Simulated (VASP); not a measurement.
# Where the states of B₂O₃ lie

B₂O₃ in the trigonal space group P3₁21, with a = 4.326 Å and c = 8.182 Å. Computed with PBEsol-D3(BJ) in VASP (9 × 9 × 4 k-points). The cell was relaxed with PBEsol-D3(BJ). Zero is the top of the valence band.

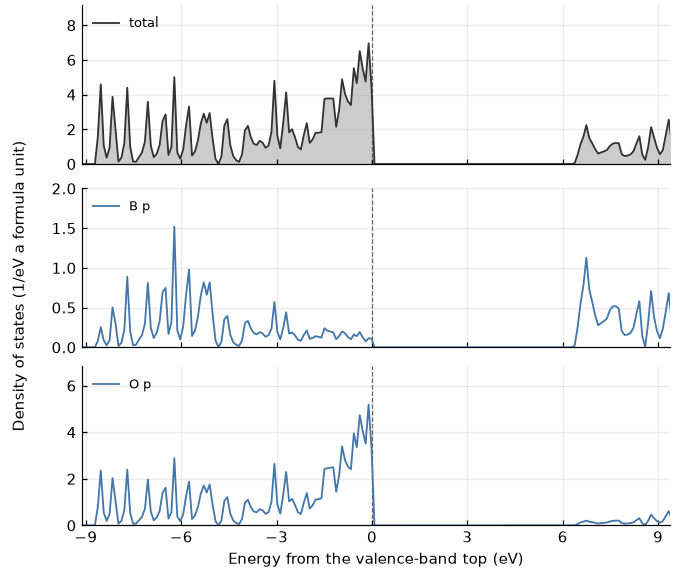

A gap of 6.37 eV parts the filled from the empty states on this mesh. The filled states reach without a break from zero down to about −8.6 eV and hold 18 electrons a formula unit; taken together they are mostly O p (about 60 %). The run's other 6 electrons a formula unit lie deeper. In the first eV above the gap the states are mainly B p (about 50 %). Gaps from PBEsol tend to fall short of measured ones. Shares are parts of the total, and like the curves by orbital they count only what lies inside spheres round the atoms.

Measured cost: 26 s on 8 MPI ranks of Intel Xeon 6975P-C (Granite Rapids), shared host (VASP, SCF and DOS, PBEsol+D3(BJ), B2O3, 15 atoms, k-mesh 9×9×4, cutoff 520 eV).
